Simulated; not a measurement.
# BrF5: one candidate structure, part 2 of 4

Where does BrF5 go from the start given, structure listed in a database for this formula (Cmc2_1, No. 36)?

DFT PBE, scalar-relativistic, plane waves, PAW. Earlier steps stand in the parts before.

## Step 3: Coarse relaxation

Changes to input.yaml since step 2:

```diff
@@ -21,3 +21,3 @@
 kpoints:
-  mp_grid: { grid: [4, 4, 4] }
+  mp_grid: { grid: [4, 4, 2] }
 hamiltonian:
@@ -31 +31,6 @@
   eigenvalues: true
+relax:
+  adjacent_minimum: "off"
+  f_tol: 0.04
+  max_steps: 70
+  cell: { stress_tol: 0.4 }
```

The run is started by

```sh
$ dft run input.yaml --threads 1 --pin off --max-ram 2560MiB --backend cpu --events-out ev --progress --plain --runs-dir out
```

Output:

```text
Warning: RAYON_NUM_THREADS=1 ignored (pool sized by the plan → 1); use --threads N
[... 9 set-up lines as earlier in the session ...]
Crystal: 12 atoms, lattice volume = 177.024 Å³
Basis set: ecut = 420 eV, 3447 PW (Γ), exchange–correlation on 72×72×108 points (8 copies of the dense FFT grid, shifted against one another)
Bands: 54, of which v1, the nominal top of the filled ones, is band 42 counted from 1 (41 counted from 0)
[... 2 set-up lines as earlier in the session ...]
k-points: 14 of 32
[... 8 set-up lines as earlier in the session ...]
SCF iter   1: F=—  HF=-13633.636830 eV  |F-HF|=—  |Δ(HF+E_count)|=         —  Δρ=1.15e-2  dr2=1.81e-1  ethr=1.77e-3  ⟨swp⟩=8.1  Hψ=3838  notcnv=0  defer=17
preconditioner: auto → Resta (q_TF=auto, 2.410 Å⁻¹)  ε∞=3.3  [insulator: Δε(μ)=3.847 eV  Ē_g=16.789 eV  σ=0.100 eV  W_gap=1.00  n_scr=40 (ndim 8)  ℏωp=25.6 eV  f_vac=0.221  D(μ)=0.00/eV (n_scr^D=0)  ε∞_Penn≈3.3]
SCF iter   2: F=—  HF=-13633.598315 eV  |F-HF|=—  |Δ(HF+E_count)|=   3.85e-2  Δρ=6.99e-3  dr2=3.34e-2  ethr=2.15e-4  ⟨swp⟩=2.0  Hψ=1355  notcnv=0  defer=83
SCF iter   3: F=—  HF=-13633.591615 eV  |F-HF|=—  |Δ(HF+E_count)|=   6.70e-3  Δρ=2.75e-3  dr2=7.87e-3  ethr=3.98e-5  ⟨swp⟩=2.1  Hψ=1096  notcnv=0  defer=83
SCF iter   4: F=—  HF=-13633.589794 eV  |F-HF|=—  |Δ(HF+E_count)|=   1.82e-3  Δρ=9.36e-4  dr2=1.06e-3  ethr=9.37e-6  ⟨swp⟩=3.0  Hψ=1304  notcnv=0  defer=83
SCF iter   5: F=—  HF=-13633.589562 eV  |F-HF|=—  |Δ(HF+E_count)|=   2.33e-4  Δρ=2.91e-4  dr2=1.36e-4  ethr=1.26e-6  ⟨swp⟩=2.3  Hψ=1220  notcnv=0  defer=83
SCF iter   6: F=—  HF=-13633.589554 eV  |F-HF|=—  |Δ(HF+E_count)|=   8.16e-6  Δρ=7.55e-5  dr2=1.42e-5  ethr=1.62e-7  ⟨swp⟩=2.4  Hψ=1175  notcnv=0  defer=83
SCF iter   7: F=—  HF=-13633.589948 eV  |F-HF|=—  |Δ(HF+E_count)|=   3.95e-4  Δρ=3.12e-5  dr2=1.40e-6  ethr=1.69e-8  ⟨swp⟩=2.0  Hψ=1054  notcnv=0  defer=83
SCF iter   8: F=—  HF=-13633.589948 eV  |F-HF|=—  |Δ(HF+E_count)|=   1.65e-7  Δρ=1.35e-5  dr2=2.45e-7  ethr=1.66e-9  ⟨swp⟩=2.1  Hψ=1099  notcnv=0  defer=83
SCF iter   9: F=-13633.589948 eV  HF=-13633.589948 eV  |F-HF|=7.09e-9  |Δ(HF+E_count)|=   8.90e-8  Δρ=4.04e-6  dr2=2.60e-8  ethr=1.19e-10  ⟨swp⟩=12.1  Hψ=3797  notcnv=0
SCF 1 converged in 9 iterations: F = -13633.589948 eV  dr2 = 2.60e-8
relax step   1: F+E_penalty+E_count = -13633.58994845 eV  Δ(F+E_penalty+E_count) = +0.000e0 eV  max|allowed force component| = 3.593e-1 eV/Å  Δτ_max = 0.0000 Å  P = +4.029 GPa  Ω = 177.024 Å³  (9 SCF iters, dr2 threshold 1.00e-7 eV, accepted)
Crystal: 12 atoms, lattice volume = 198.765 Å³
Basis set: ecut = 420 eV, 3917 PW (Γ), exchange–correlation on 72×72×108 points (8 copies of the dense FFT grid, shifted against one another)
Initial density: handed on by an earlier stage of this run
Initial wavefunctions: those handed on with the density
iter 1 solved again at ethr=5.21e-4 eV; its pass at ethr=3.10e-3 eV (dr2=4.38e-1 eV) is discarded
SCF iter   1: F=—  HF=-13633.672174 eV  |F-HF|=—  |Δ(HF+E_count)|=         —  Δρ=2.53e-2  dr2=4.37e-1  ethr=5.21e-4  ⟨swp⟩=1.8  Hψ=3975  notcnv=0
preconditioner: auto → Resta (q_TF=auto, 2.363 Å⁻¹)  ε∞=3.2  [insulator: Δε(μ)=3.592 eV  Ē_g=16.365 eV  σ=0.100 eV  W_gap=1.00  n_scr=40 (ndim 8)  ℏωp=24.1 eV  f_vac=0.311  D(μ)=0.00/eV (n_scr^D=0)  ε∞_Penn≈3.2]
SCF iter   2: F=—  HF=-13633.589871 eV  |F-HF|=—  |Δ(HF+E_count)|=   8.23e-2  Δρ=1.15e-2  dr2=4.94e-2  ethr=5.21e-4  ⟨swp⟩=2.1  Hψ=1217  notcnv=0
SCF iter   3: F=—  HF=-13633.590584 eV  |F-HF|=—  |Δ(HF+E_count)|=   7.13e-4  Δρ=4.08e-3  dr2=9.55e-3  ethr=5.88e-5  ⟨swp⟩=2.0  Hψ=1235  notcnv=0
SCF iter   4: F=—  HF=-13633.592248 eV  |F-HF|=—  |Δ(HF+E_count)|=   1.66e-3  Δρ=9.30e-4  dr2=7.46e-4  ethr=1.14e-5  ⟨swp⟩=3.0  Hψ=1310  notcnv=0
SCF iter   5: F=—  HF=-13633.593163 eV  |F-HF|=—  |Δ(HF+E_count)|=   9.14e-4  Δρ=6.44e-4  dr2=5.26e-4  ethr=8.88e-7  ⟨swp⟩=2.0  Hψ=1273  notcnv=0
SCF iter   6: F=—  HF=-13633.593071 eV  |F-HF|=—  |Δ(HF+E_count)|=   9.11e-5  Δρ=1.17e-4  dr2=1.30e-5  ethr=6.26e-7  ⟨swp⟩=2.0  Hψ=1072  notcnv=0
SCF iter   7: F=—  HF=-13633.593087 eV  |F-HF|=—  |Δ(HF+E_count)|=   1.60e-5  Δρ=5.93e-5  dr2=4.87e-6  ethr=1.54e-8  ⟨swp⟩=2.0  Hψ=1179  notcnv=0
SCF iter   8: F=-13633.593087 eV  HF=-13633.593087 eV  |F-HF|=1.75e-7  |Δ(HF+E_count)|=   4.50e-7  Δρ=1.82e-5  dr2=4.78e-7  ethr=1.43e-9  ⟨swp⟩=4.7  Hψ=3510  notcnv=0
SCF 2 converged in 8 iterations: F = -13633.593087 eV  dr2 = 4.78e-7
relax step   2: F+E_penalty+E_count = -13633.59308672 eV  Δ(F+E_penalty+E_count) = -3.138e-3 eV  max|allowed force component| = 2.836e-1 eV/Å  Δτ_max = 0.0710 Å  P = +0.139 GPa  Ω = 198.765 Å³  energy of the carried Pulay correction = -9.001e-2 eV  (8 SCF iters, dr2 threshold 1.20e-6 eV, accepted)
Crystal: 12 atoms, lattice volume = 191.749 Å³
Basis set: ecut = 420 eV, 3753 PW (Γ), exchange–correlation on 72×72×108 points (8 copies of the dense FFT grid, shifted against one another)
iter 1 solved again at ethr=5.55e-5 eV; its pass at ethr=3.10e-3 eV (dr2=4.66e-2 eV) is discarded
SCF iter   1: F=—  HF=-13633.656580 eV  |F-HF|=—  |Δ(HF+E_count)|=         —  Δρ=9.69e-3  dr2=4.69e-2  ethr=5.55e-5  ⟨swp⟩=1.7  Hψ=3955  notcnv=0
preconditioner: auto → Resta (q_TF=auto, 2.378 Å⁻¹)  ε∞=3.2  [insulator: Δε(μ)=3.664 eV  Ē_g=16.524 eV  σ=0.100 eV  W_gap=1.00  n_scr=40 (ndim 8)  ℏωp=24.6 eV  f_vac=0.279  D(μ)=0.00/eV (n_scr^D=0)  ε∞_Penn≈3.2]
SCF iter   2: F=—  HF=-13633.649908 eV  |F-HF|=—  |Δ(HF+E_count)|=   6.67e-3  Δρ=4.56e-3  dr2=6.33e-3  ethr=5.55e-5  ⟨swp⟩=2.9  Hψ=1176  notcnv=0
SCF iter   3: F=—  HF=-13633.650585 eV  |F-HF|=—  |Δ(HF+E_count)|=   6.77e-4  Δρ=1.52e-3  dr2=1.41e-3  ethr=7.53e-6  ⟨swp⟩=2.6  Hψ=1241  notcnv=0
SCF iter   4: F=—  HF=-13633.650663 eV  |F-HF|=—  |Δ(HF+E_count)|=   7.76e-5  Δρ=3.79e-4  dr2=1.04e-4  ethr=1.68e-6  ⟨swp⟩=2.1  Hψ=1129  notcnv=0
SCF iter   5: F=—  HF=-13633.651204 eV  |F-HF|=—  |Δ(HF+E_count)|=   5.41e-4  Δρ=2.03e-4  dr2=4.99e-5  ethr=1.24e-7  ⟨swp⟩=2.0  Hψ=1229  notcnv=0
SCF iter   6: F=—  HF=-13633.651198 eV  |F-HF|=—  |Δ(HF+E_count)|=   5.93e-6  Δρ=3.82e-5  dr2=1.54e-6  ethr=5.94e-8  ⟨swp⟩=2.0  Hψ=1072  notcnv=0
SCF iter   7: F=—  HF=-13633.651200 eV  |F-HF|=—  |Δ(HF+E_count)|=   1.70e-6  Δρ=3.14e-5  dr2=1.27e-6  ethr=1.43e-9  ⟨swp⟩=7.5  Hψ=3642  notcnv=0
SCF iter   8: F=-13633.651199 eV  HF=-13633.651199 eV  |F-HF|=7.18e-9  |Δ(HF+E_count)|=   1.68e-7  Δρ=4.60e-6  dr2=3.21e-8  ethr=1.43e-9  ⟨swp⟩=5.0  Hψ=2883  notcnv=0
SCF 3 converged in 8 iterations: F = -13633.651199 eV  dr2 = 3.21e-8
relax step   3: F+E_penalty+E_count = -13633.65119945 eV  Δ(F+E_penalty+E_count) = -5.811e-2 eV  max|allowed force component| = 2.284e-1 eV/Å  Δτ_max = 0.0340 Å  P = +1.005 GPa  Ω = 191.749 Å³  energy of the carried Pulay correction = -6.212e-2 eV  (8 SCF iters, dr2 threshold 1.20e-6 eV, accepted)
[... from here on, the SCF cycles and remarks between the steps are left out ...]
relax step   4: F+E_penalty+E_count = -13633.63396872 eV  Δ(F+E_penalty+E_count) = +1.723e-2 eV  max|allowed force component| = 6.381e-1 eV/Å  Δτ_max = 0.0359 Å  P = -1.549 GPa  Ω = 191.731 Å³  energy of the carried Pulay correction = -6.205e-2 eV  (8 SCF iters, dr2 threshold 1.20e-6 eV, rejected (line search))
relax step   5: F+E_penalty+E_count = -13633.66341951 eV  Δ(F+E_penalty+E_count) = -1.222e-2 eV  max|allowed force component| = 7.794e-2 eV/Å  Δτ_max = 0.0172 Å  P = +0.038 GPa  Ω = 191.421 Å³  energy of the carried Pulay correction = -6.079e-2 eV  (9 SCF iters, accepted)
relax step   6: F+E_penalty+E_count = -13633.66413554 eV  Δ(F+E_penalty+E_count) = -7.160e-4 eV  max|allowed force component| = 5.196e-2 eV/Å  Δτ_max = 0.0240 Å  P = +0.050 GPa  Ω = 191.454 Å³  energy of the carried Pulay correction = -6.093e-2 eV  (7 SCF iters, dr2 threshold 3.80e-7 eV, accepted)
relax step   7: F+E_penalty+E_count = -13633.66505819 eV  Δ(F+E_penalty+E_count) = -9.227e-4 eV  max|allowed force component| = 1.599e-2 eV/Å  Δτ_max = 0.0319 Å  P = -0.030 GPa  Ω = 191.477 Å³  energy of the carried Pulay correction = -6.102e-2 eV  (7 SCF iters, dr2 threshold 1.69e-7 eV, accepted)
relax step   8: F+E_penalty+E_count = -13633.77121782 eV  Δ(F+E_penalty+E_count) = -1.062e-1 eV  max|allowed force component| = 1.320e-2 eV/Å  Δτ_max = 0.0000 Å  P = +1.019 GPa  Ω = 191.477 Å³  stress off target by 1.14e0 GPa  SCF on the basis re-selected at this cell (its energy is not comparable with the rows above)  (7 SCF iters)
relax step   9: F+E_penalty+E_count = -13633.77455787 eV  Δ(F+E_penalty+E_count) = -3.340e-3 eV  max|allowed force component| = 3.206e-2 eV/Å  Δτ_max = 0.0260 Å  P = +0.582 GPa  Ω = 198.369 Å³  energy of the carried Pulay correction = -3.326e-2 eV  (7 SCF iters, dr2 threshold 1.20e-6 eV, accepted)
relax step  10: F+E_penalty+E_count = -13633.72169818 eV  Δ(F+E_penalty+E_count) = +5.286e-2 eV  max|allowed force component| = 4.223e-2 eV/Å  Δτ_max = 0.0324 Å  P = -0.033 GPa  Ω = 208.856 Å³  energy of the carried Pulay correction = -1.060e-1 eV  (8 SCF iters, dr2 threshold 1.02e-6 eV, accepted)
relax step  11: F+E_penalty+E_count = -13633.71522552 eV  Δ(F+E_penalty+E_count) = +6.473e-3 eV  max|allowed force component| = 1.426e-2 eV/Å  Δτ_max = 0.0201 Å  P = +0.019 GPa  Ω = 209.676 Å³  energy of the carried Pulay correction = -1.130e-1 eV  (7 SCF iters, dr2 threshold 1.11e-7 eV, accepted)
relax step  12: F+E_penalty+E_count = -13633.84920767 eV  Δ(F+E_penalty+E_count) = -1.340e-1 eV  max|allowed force component| = 2.215e-2 eV/Å  Δτ_max = 0.0000 Å  P = +0.392 GPa  Ω = 209.676 Å³  stress off target by 5.00e-1 GPa  SCF on the basis re-selected at this cell (its energy is not comparable with the rows above)  (8 SCF iters)
relax step  13: F+E_penalty+E_count = -13633.82849828 eV  Δ(F+E_penalty+E_count) = +2.071e-2 eV  max|allowed force component| = 1.212e-2 eV/Å  Δτ_max = 0.0255 Å  P = +0.055 GPa  Ω = 216.953 Å³  energy of the carried Pulay correction = -3.214e-2 eV  (7 SCF iters, dr2 threshold 6.26e-7 eV, accepted)
iter 1 solved again at ethr=3.30e-7 eV; its pass at ethr=3.10e-3 eV (dr2=2.77e-4 eV) is discarded
SCF iter   1: F=—  HF=-13633.857527 eV  |F-HF|=—  |Δ(HF+E_count)|=         —  Δρ=4.57e-4  dr2=5.79e-5  ethr=3.30e-7  ⟨swp⟩=3.9  Hψ=6104  notcnv=0
preconditioner: auto → Resta (q_TF=auto, 2.329 Å⁻¹)  ε∞=3.1  [insulator: Δε(μ)=3.606 eV  Ē_g=16.098 eV  σ=0.100 eV  W_gap=1.00  n_scr=40 (ndim 8)  ℏωp=23.1 eV  f_vac=0.348  D(μ)=0.00/eV (n_scr^D=0)  ε∞_Penn≈3.1]
SCF iter   2: F=—  HF=-13633.861096 eV  |F-HF|=—  |Δ(HF+E_count)|=   3.57e-3  Δρ=1.99e-4  dr2=1.60e-5  ethr=6.90e-8  ⟨swp⟩=2.0  Hψ=1318  notcnv=0
SCF iter   3: F=—  HF=-13633.862116 eV  |F-HF|=—  |Δ(HF+E_count)|=   1.02e-3  Δρ=9.02e-5  dr2=2.01e-6  ethr=1.90e-8  ⟨swp⟩=2.1  Hψ=1122  notcnv=0
SCF iter   4: F=—  HF=-13633.862545 eV  |F-HF|=—  |Δ(HF+E_count)|=   4.29e-4  Δρ=1.13e-5  dr2=1.41e-7  ethr=2.39e-9  ⟨swp⟩=2.0  Hψ=1222  notcnv=0
SCF iter   5: F=—  HF=-13633.862546 eV  |F-HF|=—  |Δ(HF+E_count)|=   5.63e-7  Δρ=8.30e-6  dr2=9.97e-8  ethr=1.68e-10  ⟨swp⟩=2.2  Hψ=1316  notcnv=0
SCF iter   6: F=—  HF=-13633.862546 eV  |F-HF|=—  |Δ(HF+E_count)|=   1.32e-8  Δρ=3.37e-6  dr2=1.67e-8  ethr=1.19e-10  ⟨swp⟩=1.0  Hψ=756  notcnv=0
SCF iter   7: F=-13633.862546 eV  HF=-13633.862546 eV  |F-HF|=1.33e-9  |Δ(HF+E_count)|=   2.16e-9  Δρ=1.04e-6  dr2=1.58e-9  ethr=9.14e-12  ⟨swp⟩=6.1  Hψ=2887  notcnv=0
SCF 14 converged in 7 iterations: F = -13633.862546 eV  dr2 = 1.58e-9
relax step  14: F+E_penalty+E_count = -13633.86254603 eV  Δ(F+E_penalty+E_count) = -3.405e-2 eV  max|allowed force component| = 1.037e-2 eV/Å  Δτ_max = 0.0000 Å  P = +0.147 GPa  Ω = 216.953 Å³  stress off target by 2.94e-1 GPa  SCF on the basis re-selected at this cell (its energy is not comparable with the rows above)  (7 SCF iters)
basis re-selected at this cell: Δ(F+E_penalty+E_count) = -3.405e-2 eV, ΔP = +0.092 GPa vs the last step (what re-selecting the basis moved, of the pressure what is left beyond the Pulay correction that the steps carried, after the strain that the cell walked since its last selection, with what the two solves' SCF thresholds leave and, on support functions, any second-order correction that the steps lacked; it is no measure of the basis error at this ecutwfc). This SCF's stress stands 2.94e-1 GPa from its target on what of the cell is left free (relax.cell.stress_tol is 4.00e-1 GPa) and its largest allowed force component is 1.04e-2 eV/Å (relax.f_tol is 4.00e-2 eV/Å): within both
SCF converged after 7 iterations
Free energy (F): -13633.862546 eV
Harris-Foulkes:  -13633.862546 eV  (|F-HF|=1.33e-9)
Internal energy: -13633.862546 eV  (E = F + TS)
E sigma→0 (E₀):  -13633.862546 eV
Fermi energy:    -0.442481 eV
--- Per-component energies (eV) ---
  E_band       = -834.090863
  E_kinetic    = 2301.393729
  E_local      = -8270.217822  (includes V_loc(G=0)·N_el)
  E_nonlocal   = 871.184373
  E_hartree    = 3076.768877
  E_xc         = -1309.231811
  E_vxc        = -1209.383028  (∫ρ·V_xc dr)
  E_paw        = -6497.413772  (= ΣΔE_a)
  E_vpaw       = -680.626596  (= ΣTr[D̂ρ^β])
  E_aug_tail   = 0.020124  (compensation charges beyond the density's cutoff)
  E_ewald      = -3806.366244
  E_smearing   = -0.000000  (= −TS)
  E_closure    = -0.000000  (closes the sum)
  Σ components = -13633.862546   (vs F -13633.862546, Δ=0.00e0)
--- Forces (eV/Å), atoms counted from 1 ---
  atom   1  Br     0.00000000    -0.00049161    -0.01036608
  atom   2  Br     0.00000000     0.00049161    -0.01036608
  atom   3  F     -0.00329279     0.00032006    -0.00031756
  atom   4  F      0.00329279    -0.00032006    -0.00031756
  atom   5  F      0.00000000     0.01000743     0.00830283
  atom   6  F      0.00000000    -0.01000743     0.00830283
  atom   7  F      0.00000000     0.00566345    -0.00412019
  atom   8  F      0.00000000    -0.00566345    -0.00412019
  atom   9  F      0.00000000    -0.00416159     0.00681311
  atom  10  F      0.00000000     0.00416159     0.00681311
  atom  11  F     -0.00329279    -0.00032006    -0.00031756
  atom  12  F      0.00329279     0.00032006    -0.00031756
  max |Σ_I F_I| component: 1.09e-5 eV/Å
--- Stress (GPa, compression-positive) ---
        0.293911       0.000000       0.000000
        0.000000       0.175481       0.000000
        0.000000       0.000000      -0.027999
  P = ⅓ Tr σ = 0.1471 GPa (1.471 kbar)
--- Band table (eV; the first three rows and the last of 14) ---
  k-point 0: bands = ["-26.2257", "-26.1861", "-23.7598", "-23.7419", "-23.4454", "-23.4417", "-23.4356", "-23.4164", "-22.7928", "-22.7845", "-16.3747", "-16.3208", "-8.7296", "-8.6392", "-8.5543", "-8.5153", "-8.4978", "-8.4300", "-5.1721", "-5.1658", "-5.1067", "-5.0950", "-4.9197", "-4.8672", "-4.8393", "-4.6594", "-4.2606", "-4.2017", "-3.7352", "-3.6443", "-3.5975", "-3.5284", "-3.5136", "-3.5123", "-3.3985", "-3.3398", "-3.2562", "-3.2394", "-2.9135", "-2.8497", "-2.7497", "-2.2844", "1.4497", "1.5255", "3.1541", "3.4528", "3.5000", "3.5424", "6.6474", "9.0086", "9.3709", "10.6035", "10.9814", "11.3394"]
  k-point 1: bands = ["-26.2061", "-26.2061", "-23.7505", "-23.7505", "-23.4435", "-23.4435", "-23.4260", "-23.4260", "-22.7889", "-22.7889", "-16.3475", "-16.3475", "-8.7624", "-8.7624", "-8.5350", "-8.5350", "-8.3782", "-8.3782", "-5.1403", "-5.1403", "-5.1398", "-5.1398", "-4.8946", "-4.8946", "-4.7413", "-4.7413", "-4.2253", "-4.2253", "-3.6665", "-3.6665", "-3.5618", "-3.5618", "-3.5462", "-3.5462", "-3.3222", "-3.3222", "-3.3197", "-3.3197", "-2.8725", "-2.8725", "-2.5313", "-2.5313", "1.5781", "1.5781", "3.2209", "3.2209", "3.5213", "3.5213", "7.3986", "7.3986", "10.7491", "10.7491", "10.9165", "10.9165"]
  k-point 2: bands = ["-26.2156", "-26.1869", "-23.7618", "-23.7358", "-23.4611", "-23.4512", "-23.4288", "-23.4159", "-22.7961", "-22.7882", "-16.3904", "-16.2799", "-8.7893", "-8.6984", "-8.5842", "-8.5554", "-8.4364", "-8.3864", "-5.1756", "-5.1417", "-5.1157", "-5.0667", "-4.9083", "-4.8927", "-4.7842", "-4.7053", "-4.2696", "-4.1092", "-3.6917", "-3.6421", "-3.6066", "-3.5314", "-3.5086", "-3.5078", "-3.4290", "-3.3384", "-3.2558", "-3.2471", "-2.9140", "-2.8705", "-2.6875", "-2.2871", "1.4228", "1.6431", "3.1068", "3.3671", "3.4245", "3.4582", "7.1208", "9.2453", "9.6449", "9.7937", "10.6705", "11.2220"]
  k-point 13: bands = ["-26.1893", "-26.1893", "-23.7468", "-23.7468", "-23.4527", "-23.4527", "-23.4315", "-23.4315", "-22.8160", "-22.8160", "-16.3199", "-16.3199", "-8.8075", "-8.8075", "-8.5056", "-8.5056", "-8.3775", "-8.3775", "-5.1878", "-5.1878", "-5.0960", "-5.0960", "-4.9590", "-4.9590", "-4.6274", "-4.6274", "-4.2925", "-4.2925", "-3.6143", "-3.6143", "-3.6120", "-3.6120", "-3.4447", "-3.4447", "-3.3013", "-3.3013", "-3.2947", "-3.2947", "-2.9145", "-2.9145", "-2.5650", "-2.5650", "1.5768", "1.5768", "3.2374", "3.2374", "3.5254", "3.5254", "9.2967", "9.2967", "9.6275", "9.6275", "9.7404", "9.7404"]
--- Relaxed structure (11 steps of the walk, 10 accepted, 3 SCFs on fresh bases) ---
  F+E_penalty+E_count = -13633.86254603 eV   max|allowed force component| = 1.037e-2 eV/Å   (the final SCF, on the basis selected at the relaxed cell)
  cell:  # Å, volume = 216.9533 Å³
    - [3.4735111574805075, -3.8831345977214373, 0.0]
    - [3.4735111574805075, 3.8831345977214373, 0.0]
    - [0.0, 0.0, 8.042388363596674]
  atoms:
    - { symbol: Br, position: [0.8312326965718742, 0.1687673034281258, 0.7522700137719389] }
    - { symbol: Br, position: [0.1687673034281258, 0.8312326965718742, 0.25227001377193914] }
    - { symbol: F, position: [0.08017377223983085, 0.4414266613844022, 0.741580027858399] }
    - { symbol: F, position: [0.9198262277601688, 0.5585733386155975, 0.2415800278583989] }
    - { symbol: F, position: [0.32604656213991134, 0.6739534378600885, 0.09715451243921819] }
    - { symbol: F, position: [0.6739534378600885, 0.32604656213991134, 0.5971545124392182] }
    - { symbol: F, position: [0.3444630092900747, 0.6555369907099252, 0.39908102402204293] }
    - { symbol: F, position: [0.6555369907099252, 0.3444630092900747, 0.8990810240220429] }
    - { symbol: F, position: [0.012866305464534877, 0.9871336945354652, 0.07833638405000198] }
    - { symbol: F, position: [0.9871336945354652, 0.012866305464534877, 0.5783363840500021] }
    - { symbol: F, position: [0.4414266613844022, 0.08017377223983085, 0.2415800278583989] }
    - { symbol: F, position: [0.5585733386155975, 0.9198262277601688, 0.741580027858399] }
```

Wall time 2.6 min (1 thread of Arm Neoverse V2, shared host); peak memory 0.43 GiB.

Step by step:

| step | E - E(step 1) (eV/cell) | largest force component (eV/Å) | pressure (GPa) | volume (Å³) |
| --- | --- | --- | --- | --- |
| 1 | 0.0000 | 0.3593 | 4.03 | 177.02 |
| 2 | -0.0031 | 0.2836 | 0.14 | 198.76 |
| 3 | -0.0613 | 0.2284 | 1.01 | 191.75 |
| 4 | -0.0440 | 0.6381 | -1.55 | 191.73 |
| 5 | -0.0735 | 0.0779 | 0.04 | 191.42 |
| 6 | -0.0742 | 0.0520 | 0.05 | 191.45 |
| 7 | -0.0751 | 0.0160 | -0.03 | 191.48 |
| 8 | -0.1813 | 0.0132 | 1.02 | 191.48 |
| 9 | -0.1846 | 0.0321 | 0.58 | 198.37 |
| 10 | -0.1317 | 0.0422 | -0.03 | 208.86 |
| 11 | -0.1253 | 0.0143 | 0.02 | 209.68 |
| 12 | -0.2593 | 0.0222 | 0.39 | 209.68 |
| 13 | -0.2386 | 0.0121 | 0.05 | 216.95 |
| 14 | -0.2726 | 0.0104 | 0.15 | 216.95 |

Step 1 is the start. Steps 8, 12, 14 each repeat the geometry before them on a plane-wave basis chosen anew, so the energy can jump there without any move. Step 4 was tried and not accepted. The walk judges its steps with a correction for the finite basis (Pulay term) that this column leaves out, so accepted steps can climb here and lower ones be refused.

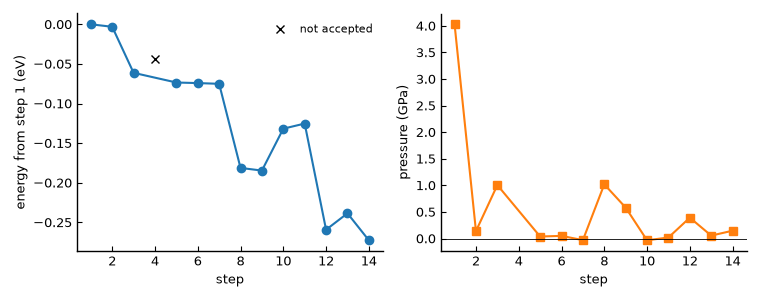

Energy and pressure along the relaxation.

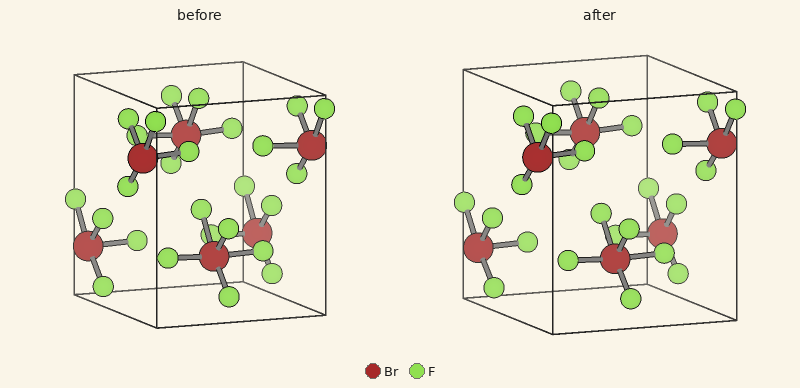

Before and after, at one scale.

Lengths and angles in the start's conventional setting:

|  | before | after | change |
| --- | --- | --- | --- |
| a (Å) | 6.373 | 6.947 | +9.0 % |
| b (Å) | 7.185 | 7.766 | +8.1 % |
| c (Å) | 7.732 | 8.042 | +4.0 % |
| volume (Å³/atom) | 14.75 | 18.08 | +22.6 % |
| shortest distance (Å) | 1.728 | 1.746 | +1.0 % |
| space group (0.01 Å) | Cmc2_1 | Cmc2_1 | same |

The end holds layers, chains or molecules that no bond joins, and this functional has no dispersion term, so the space between them comes out too large.

Forces and stress were held to the start's 4 operations: a distortion of lower symmetry was not tested.

(Part 2 of 4 ends here.)
